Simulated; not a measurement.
## Single-point calculation of C$_{2}$H$_{8}$GaP

- system: C$_{2}$H$_{8}$GaP (GaMe2(PH2)), multiplicity 3
- method: UKS PBE0-D4/def2-TZVP

The geometry comes from this level: PBE0-D4/def2-SVP.

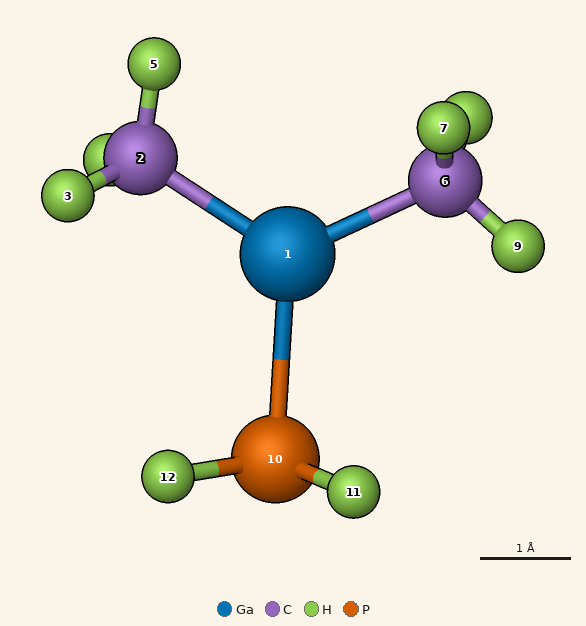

Fig. 1: The structure as given in the input (ball-and-stick view, seen on its broad side; atoms are numbered from 1 in the order of the input). Sticks mark near contacts. Bond lengths as drawn: C–Ga 1.97 Å, C–H 1.10 Å, Ga–P 2.33 Å and H–P 1.43 Å.

### Input file
```yaml
crystal:
  periodic: [false, false, false]
  atoms:
    - {symbol: Ga, position_ang: [-0.068490, -0.084901, 0.106461]}
    - {symbol: C, position_ang: [1.899167, 0.009693, 0.194361]}
    - {symbol: H, position_ang: [2.361475, -0.763271, -0.439380]}
    - {symbol: H, position_ang: [2.227973, -0.185149, 1.229003]}
    - {symbol: H, position_ang: [2.286737, 0.993938, -0.107886]}
    - {symbol: C, position_ang: [-1.184724, 1.517339, -0.159926]}
    - {symbol: H, position_ang: [-0.907835, 2.017996, -1.102325]}
    - {symbol: H, position_ang: [-0.995615, 2.238819, 0.652643]}
    - {symbol: H, position_ang: [-2.261022, 1.296013, -0.184963]}
    - {symbol: P, position_ang: [-1.092735, -2.130523, 0.542669]}
    - {symbol: H, position_ang: [-2.076641, -2.003736, -0.485363]}
    - {symbol: H, position_ang: [-0.188270, -2.906218, -0.245295]}
basis:
  gaussian: {orbitals: def2-TZVP}
magnetization: {spin_polarized: true, initial_magnetization: 2}
hamiltonian: {xc: pbe0, dispersion: d4}
scf: {omitted_lower_state_checks: [starts]}
output: {orbitals: {seedname: orbitals}}
```

Machine: 4 threads of Arm Neoverse V2, 23 GiB of memory available, shared host.

Run as:
```bash
dft run in.yaml --threads 4 --pin off --events-out ev --progress --plain --max-ram 3916MiB
```

### What the program printed
```
Functional definition: PBE0
  name "PBE0"
  cite "Adamo & Barone, J. Chem. Phys. 110, 6158 (1999) doi:10.1063/1.478522"
  cite "Perdew, Burke & Ernzerhof, Phys. Rev. Lett. 77, 3865 (1996) doi:10.1103/PhysRevLett.77.3865"
  parent pbe
  parameter a = 0.25
  parameter kappa = 0.804
  parameter beta = 0.06672455060314922
  exchange = (1 - a)*pbe_x(kappa = kappa, mu = beta*pi^2/3) + a*exact_x
  correlation = pbe_c(beta = beta)
these checks for a lower state are left out or cut short: starts
1407 factors; their error is unknown
mean field evaluation 1: about -63841.1924 eV, gradient 5.4e1 eV
mean field evaluation 2: about -63810.5214 eV, gradient 8.0e1 eV
mean field evaluation 4: about -63855.2195 eV, gradient 7.2e0 eV
mean field evaluation 8: about -63855.4298 eV, gradient 1.6e-1 eV
mean field evaluation 16: about -63855.6143 eV, gradient 3.0e-3 eV
mean field -63855.61427230 eV, -2346.6505416172 hartree, gradient 2.0e-5 eV, S^2 2.007126; 0 other end points of the search recorded, 0 dependent functions left out
reference -63855.61430990 eV, -2346.6505429988 hartree; 34, 32 occupied and 161, 163 virtual orbitals, 1407 factors
Total energy: -63855.82656296 eV, -2346.6583431551 hartree
Checks for a lower state left out: starts
```

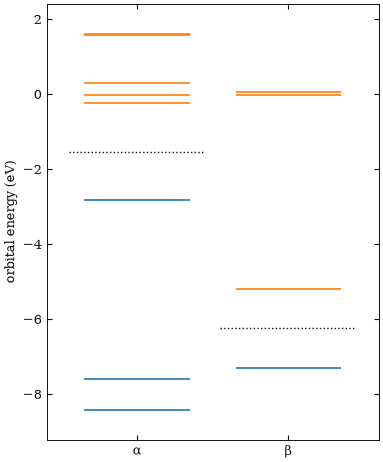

Fig. 2: Orbital energies near the frontier for α and β spins; the dotted line parts filled from empty levels, and levels within 0.02 eV of each other stand side by side. α: highest filled −2.82 eV, lowest empty −0.25 eV, 2.57 eV apart; β: highest filled −7.31 eV, lowest empty −5.18 eV, 2.13 eV apart.

### Key numbers

```tsv
quantity	value
outcome	converged
total energy	−63855.8266 eV
mean-field energy	−63855.6143 eV
dispersion energy	−0.2123 eV
⟨S²⟩	2.007
SCF solution under orbital rotations	stable
HOMO (either spin)	−2.82 eV
LUMO (either spin)	−5.18 eV
wall time	6.5 s (CPU time 23 s)
peak memory	0.75 GiB
```
